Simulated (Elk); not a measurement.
## Does MnAu4 carry moments in Elk?

Aim: find out whether MnAu4 carries moments when they start parallel, and what they gain.

Program: Elk 11.2.3 (patched build). Level of theory: PBE; all-electron APW+lo, Dirac cores, scalar-relativistic bands. Results are calculated unless marked as measured.

**1. The structure**

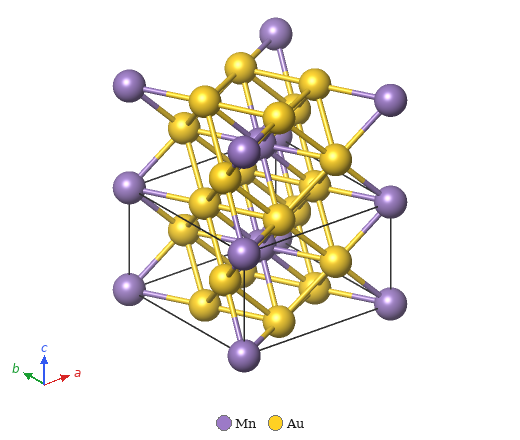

The cell as given, from a free direction (manganese light purple, gold yellow). 1×1×2 cells are drawn. This picture shows the conventional cell, with its axes. Some periodic images of atoms are drawn too.

The cell comes from a database of computed structures and need not be the stable phase.

**2. Start 1: ferro +**

Parallel moments need no larger cell; this start tests for a ferromagnetic state only.

The last three numbers of an atom's line are a seed field in its sphere. It points against the wanted moment and shrinks by the factor reducebf each loop.

File elk.in:

```
tasks
  0
  33
  73

xctype
  20

rgkmax
  7.0

nempty
  8

swidth
  0.001837

reducebf
  0.5

epsengy
  1e-05

maxscl
  100

lmaxi
  3

spinpol
  .true.

sppath
  './'

avec
  -6.17047858567 6.17047858567 3.78145286432
  6.17047858567 -6.17047858567 3.78145286432
  6.17047858567 6.17047858567 -3.78145286432

atoms
  2
  'Mn.in'
  1
  0.0000000000 0.0000000000 0.0000000000   0.000000 0.000000 -0.175000
  'Au.in'
  4
  0.6015449600 0.7953882600 0.3969332300   0.000000 0.000000 0.000000
  0.7953882600 0.3984550400 0.1938433000   0.000000 0.000000 0.000000
  0.2046117400 0.6015449600 0.8061567000   0.000000 0.000000 0.000000
  0.3984550400 0.2046117400 0.6030667700   0.000000 0.000000 0.000000

ngridk
  10 10 10

plot3d
  0 0 0
  1 0 0
  0 1 0
  0 0 1
  26 26 26
```

On the command line:

```console
$ OMP_NUM_THREADS=4 elk
```

Numbers of over 12 decimals in the logs are rounded to 6 here.

The program printed:

```text
Warning(init1): few empty states an atom for a second variation :    8.000000000
 they are its basis, with spin, DFT+U, afieldc (12 by default), in Hartree-Fock and RDMFT; 30 and more for pressures
Warning(gndstate): core states of species 2 leak from the muffin-tin :   0.2013571469E-03

--- INFO.OUT ---
┌─────────────────────────┐
│ Elk code version 11.2.3 │
└─────────────────────────┘

All units are atomic (Hartree, Bohr, etc.)

┌─────────────────────────────────────────────────┐
│ Ground-state run starting from atomic densities │
└─────────────────────────────────────────────────┘

Lattice vectors :
  -6.170478586       6.170478586       3.781452864
   6.170478586      -6.170478586       3.781452864
   6.170478586       6.170478586      -3.781452864

Reciprocal lattice vectors :
  0.7214938067E-17  0.5091327374      0.8307898489
  0.5091327374      0.7214938067E-17  0.8307898489
  0.5091327374      0.5091327374     -0.2726270910E-17

Unit cell volume      :    575.9123365
Brillouin zone volume :   0.4307082827

Muffin-tin inner radius fraction :   0.1000000000E-01

Nuclei treated as point charges

Species : 1 (Mn)
 parameters loaded from : Mn.in
 name : manganese
 nuclear charge    :   -25.00000000
 electronic charge :    25.00000000
 atomic mass :    100145.9370
 muffin-tin radius :    2.400000000
 number of radial points in muffin-tin :    993
 inner part over the whole radius :   0.9953723401E-02
 number on inner part of muffin-tin    :    700
 approximate nuclear radius :   0.7074591925E-04
 number of mesh points to nuclear radius :    330
 atomic positions (lattice), magnetic fields (Cartesian) :
  1 :   0.00000000  0.00000000  0.00000000    0.00000000  0.00000000 -0.17500000

Species : 2 (Au)
 parameters loaded from : Au.in
 name : gold
 nuclear charge    :   -79.00000000
 electronic charge :    79.00000000
 atomic mass :    359048.0562
 muffin-tin radius :    2.666673100
 number of radial points in muffin-tin :   1393
 inner part over the whole radius :   0.9949535522E-02
 number on inner part of muffin-tin    :    999
 approximate nuclear radius :   0.1033733540E-03
 number of mesh points to nuclear radius :    525
 atomic positions (lattice), magnetic fields (Cartesian) :
  1 :  -0.39845504 -0.20461174  0.39693323    0.00000000  0.00000000  0.00000000
  2 :  -0.20461174  0.39845504  0.19384330    0.00000000  0.00000000  0.00000000
  3 :   0.20461174 -0.39845504 -0.19384330    0.00000000  0.00000000  0.00000000
  4 :   0.39845504  0.20461174 -0.39693323    0.00000000  0.00000000  0.00000000

Total number of atoms per unit cell :    5
Total muffin-tin volume :    375.6356295
 ratio of muffin-tin to unit cell volume :   0.6522444576

Spin treatment :
 spin-polarised
 global magnetic field (Cartesian) :    0.000000000       0.000000000       0.000000000
 collinear magnetisation in z-direction

Number of Bravais lattice symmetries :   16
Number of crystal symmetries         :    8
Crystal has inversion symmetry
Real symmetric eigensolver will be used

k-point grid :     10    10    10
k-point offset :    0.000000000       0.000000000       0.000000000
k-point set is reduced with full crystal symmetry group
Total number of k-points :      144

Muffin-tin radius times maximum |G+k| :    7.000000000
 using average radius
Maximum |G+k| for APW functions       :    2.678566153
Maximum (1/2)|G+k|²                   :    3.587358318
Maximum |G| for potential and density :    12.00000000
Constant for pseudocharge density :    8
 order of it for each species :   15  15
 order of it for pair densities of each species (exact exchange by exxq0 0: 15) :    7  10
Radial integration step length :    1

G-vector grid sizes :     40    40    40
Number of G-vectors :    16819

Maximum angular momentum used for
 APW functions            :    8
 outer part of muffin-tin :    6
 inner part of muffin-tin :    3

Total nuclear charge    :   -341.0000000
Total core charge       :    202.0000000
Total valence charge    :    139.0000000
Total excess charge     :    0.000000000
Total electronic charge :    341.0000000

Effective Wigner radius, rₛ :   0.7387618572

Number of empty states         :     40
Total number of valence states :    220
Total number of core states    :    202

Third-order local-orbitals added for an l without core states : T
Total number of local-orbitals :    175

Exchange-correlation functional :     20     0     0
 Perdew-Burke-Ernzerhof, Phys. Rev. Lett. 77, 3865 (1996)
 gradient requirement :    1
 generalised gradient approximation (GGA)

Smearing type :    3
 Fermi-Dirac
Smearing width :   0.1837000000E-02
Effective electronic temperature (K) :    580.0787206

Mixing type :    3
 Broyden mixing, J. Phys. A: Math. Gen. 17, L317 (1984)

Kohn-Sham potential initialised from atomic data

┌──────────────────────────────┐
│ Self-consistent loop started │
└──────────────────────────────┘

┌─────────────────┐
│ Loop number : 1 │
└─────────────────┘

Energies :
 Fermi                       :     0.122290
 sum of occupied eigenvalues :     -47573.128434602
 electron kinetic            :      88691.892438141
 core electron kinetic       :      85069.934162753
 Coulomb                     :     -164527.86216622
 Coulomb potential           :     -134363.51791100
 nuclear-nuclear             :     -7239.6666776736
 electron-nuclear            :     -180394.72313416
 Hartree                     :      23106.527645620
 Madelung                    :     -97346.103210716
 xc potential                :     -1901.4078678995
 xc effective B-field        :    -0.73076762091608E-01
 external B-field            :      0.000000
 exchange                    :     -1492.3671958190
 correlation                 :     -20.596594473172
 electron entropic           :    -0.19216447589181E-02
 total energy                :     -77348.935440012
 (external B-field energy excluded from total)

Density of states at Fermi energy :    173.1747524
 (states/Hartree/unit cell)

Estimated indirect band gap :   0.1268226283E-04
 from k-point 102 to k-point 35
Estimated direct band gap   :   0.7253940261E-03
 at k-point 51

Charges :
 core                        :    202.0000000
 valence                     :    139.0000000
 interstitial                :    6.246930339
 muffin-tins (core leakage)
  species : 1 (Mn)
   atom 1                    :    25.77876264     ( -0.2246776525E-06)
  species : 2 (Au)
   atom 1                    :    77.24357675     (  0.2220388454E-03)
   atom 2                    :    77.24357675     (  0.2220388454E-03)
   atom 3                    :    77.24357675     (  0.2220388454E-03)
   atom 4                    :    77.24357675     (  0.2220388454E-03)
[...]
atom 1                    :    1.973407560
  species : 2 (Au)
   atom 1                    :   0.1186885467
   atom 2                    :   0.1186885467
   atom 3                    :   0.1186885467
   atom 4                    :   0.1186885467
 total in muffin-tins        :    2.448161747
 total moment                :    2.402291234

┌─────────────────┐
│ Loop number : 2 │
└─────────────────┘

Energies :
 Fermi                       :     0.128143
 sum of occupied eigenvalues :     -47573.812254120
 electron kinetic            :      88691.847097247
 core electron kinetic       :      85068.501875030
 Coulomb                     :     -164530.42213246
 Coulomb potential           :     -134355.08806612
 nuclear-nuclear             :     -7239.6666776736
 electron-nuclear            :     -180408.48464887
 Hartree                     :      23117.729194080
 Madelung                    :     -97352.878099402
 xc potential                :     -1910.4588993407
 xc effective B-field        :    -0.99528535109829E-01
 external B-field            :      0.000000
 exchange                    :     -1492.3658854330
 correlation                 :     -20.596407344393
 electron entropic           :    -0.15690938503796E-02
 total energy                :     -77351.538897085
 (external B-field energy excluded from total)

Density of states at Fermi energy :    141.1369479
 (states/Hartree/unit cell)

Estimated indirect band gap :   0.8902767631E-04
 from k-point 116 to k-point 57
Estimated direct band gap   :   0.8567156976E-03
 at k-point 126

Charges :
 core                        :    202.0000000
 valence                     :    139.0000000
 interstitial                :    6.241702818
 muffin-tins (core leakage)
  species : 1 (Mn)
   atom 1                    :    25.35198849     ( -0.2246773771E-06)
  species : 2 (Au)
   atom 1                    :    77.35157717     (  0.2211424760E-03)
   atom 2                    :    77.35157717     (  0.2211424760E-03)
   atom 3                    :    77.35157717     (  0.2211424760E-03)
   atom 4                    :    77.35157717     (  0.2211424760E-03)
 total in muffin-tins        :    334.7582972
 total calculated charge     :    340.9967848
 total charge                :    341.0000000
 error                       :   0.3215172508E-02

Moments :
 interstitial                :  -0.3121717640E-01
 muffin-tins
  species : 1 (Mn)
   atom 1                    :    2.322289281
  species : 2 (Au)
   atom 1                    :   0.1051830760
   atom 2                    :   0.1051830760
   atom 3                    :   0.1051830760
   atom 4                    :   0.1051830760
 total in muffin-tins        :    2.743021585
 total moment                :    2.711804408

RMS change in Kohn-Sham potential (target) :    2.688793921     (  0.1000000000E-05)
Absolute change in total energy (target)   :    2.603457073     (  0.1000000000E-04)

[... loops 3 to 20 left out ...]

┌──────────────────┐
│ Loop number : 21 │
└──────────────────┘

Energies :
 Fermi                       :     0.295470
 sum of occupied eigenvalues :     -47543.689555874
 electron kinetic            :      88724.580156468
 core electron kinetic       :      85070.797805862
 Coulomb                     :     -164560.42090773
 Coulomb potential           :     -134286.82546592
 nuclear-nuclear             :     -7239.6666776736
 electron-nuclear            :     -180538.53982894
 Hartree                     :      23217.785598883
 Madelung                    :     -97417.008174766
 xc potential                :     -1981.1460064964
 xc effective B-field        :    -0.298240
 external B-field            :      0.000000
 exchange                    :     -1493.8577410802
 correlation                 :     -20.594263685774
 electron entropic           :    -0.47570178668986E-03
 total energy                :     -77350.293231726
 (external B-field energy excluded from total)

Density of states at Fermi energy :    42.46036474
 (states/Hartree/unit cell)

Estimated indirect band gap :   0.3210512106E-03
 from k-point 101 to k-point 32
Estimated direct band gap   :   0.3619828838E-02
 at k-point 8

Charges :
 core                        :    202.0000000
 valence                     :    139.0000000
 interstitial                :    5.621525415
 muffin-tins (core leakage)
  species : 1 (Mn)
   atom 1                    :    23.54970261     ( -0.2246774393E-06)
  species : 2 (Au)
   atom 1                    :    77.95719299     (  0.2013571483E-03)
   atom 2                    :    77.95719299     (  0.2013571483E-03)
   atom 3                    :    77.95719299     (  0.2013571483E-03)
   atom 4                    :    77.95719299     (  0.2013571483E-03)
 total in muffin-tins        :    335.3784746
 total calculated charge     :    340.9969567
 total charge                :    341.0000000
 error                       :   0.3043287815E-02

Moments :
 interstitial                :   0.1123911362
 muffin-tins
  species : 1 (Mn)
   atom 1                    :    3.984359178
  species : 2 (Au)
   atom 1                    :   0.1509999017E-01
   atom 2                    :   0.1509999017E-01
   atom 3                    :   0.1509999017E-01
   atom 4                    :   0.1509999017E-01
 total in muffin-tins        :    4.044759139
 total moment                :    4.157150275

RMS change in Kohn-Sham potential (target) :   0.2980632558E-07 (  0.1000000000E-05)
Absolute change in total energy (target)   :   0.6272137398E-05 (  0.1000000000E-04)

Convergence targets achieved

┌──────────────────┐
│ Loop number : 22 │
└──────────────────┘

Energies :
 Fermi                       :     0.295470
 sum of occupied eigenvalues :     -47543.689552015
 electron kinetic            :      88724.580159876
 core electron kinetic       :      85070.797807690
 Coulomb                     :     -164560.42090723
 Coulomb potential           :     -134286.82546779
 nuclear-nuclear             :     -7239.6666776736
 electron-nuclear            :     -180538.53982588
 Hartree                     :      23217.785596322
 Madelung                    :     -97417.008173341
 xc potential                :     -1981.1460041857
 xc effective B-field        :    -0.298240
 external B-field            :      0.000000
 exchange                    :     -1493.8577411051
 correlation                 :     -20.594263686153
 electron entropic           :    -0.47570170865969E-03
 total energy                :     -77350.293227850
 (external B-field energy excluded from total)

Density of states at Fermi energy :    42.46035659
 (states/Hartree/unit cell)

Estimated indirect band gap :   0.3210422235E-03
 from k-point 101 to k-point 32
Estimated direct band gap   :   0.3619840948E-02
 at k-point 8

Charges :
 core                        :    202.0000000
 valence                     :    139.0000000
 interstitial                :    5.621525443
 muffin-tins (core leakage)
  species : 1 (Mn)
   atom 1                    :    23.54970271     ( -0.2246772688E-06)
  species : 2 (Au)
   atom 1                    :    77.95719296     (  0.2013571469E-03)
   atom 2                    :    77.95719296     (  0.2013571469E-03)
   atom 3                    :    77.95719296     (  0.2013571469E-03)
   atom 4                    :    77.95719296     (  0.2013571469E-03)
 total in muffin-tins        :    335.3784746
 total calculated charge     :    340.9969567
 total charge                :    341.0000000
 error                       :   0.3043287746E-02

Moments :
 interstitial                :   0.1123910628
 muffin-tins
  species : 1 (Mn)
   atom 1                    :    3.984359209
  species : 2 (Au)
   atom 1                    :   0.1510000939E-01
   atom 2                    :   0.1510000939E-01
   atom 3                    :   0.1510000939E-01
   atom 4                    :   0.1510000939E-01
 total in muffin-tins        :    4.044759247
 total moment                :    4.157150310

┌──────────────────────────────┐
│ Self-consistent loop stopped │
└──────────────────────────────┘

Warning : core states of species 2 leak from the muffin-tin :   0.2013571469E-03

Wrote STATE.OUT
```

Wall time 36 min (4 threads of Arm Neoverse V1, shared host); peak memory 1.1 GiB; 2.4 h of CPU time.

Spin moment in the muffin-tin sphere by atom:

```csv
atom,spin moment in the muffin-tin sphere (μB)
Mn1,3.98
Au2,0.02
Au3,0.02
Au4,0.02
Au5,0.02
```

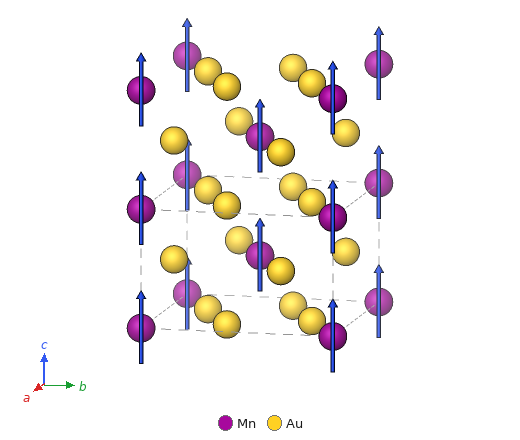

Spin moment in the muffin-tin sphere as arrows, the longest 3.98 μB. Up and down stand for the sign. Arrows give size and sign along the axis of quantisation, drawn up and down the page. 1×1×2 conventional cells are drawn. Some periodic images of atoms are drawn too.

This step gave:

- density of states at the Fermi level: 1.560 states/eV/cell
- moment between the spheres: 0.1124 μB
- magnetization: 4.157 μB
- final state: ferromagnetic

After 22 cycles the largest moment stands at 3.98 μB.

(Continued in part 2 of 2.)

[Logs and program files are shortened in this print: banners, set-up blocks, solver, clock and traceback lines can be left out without a mark of their own.]

[Logs are printed without paths, hosts, clocks, repeated set-up lines and the standing remarks that a program may print on its own settings, such as how far it seeks lower states.]

[Hosts, paths, dates, database ids (printed as entryN), source tags and the programs' standing remarks are cut or masked in the printed files.]

[Where a cell is said to come from a database of computed structures, the database is the Materials Project.]
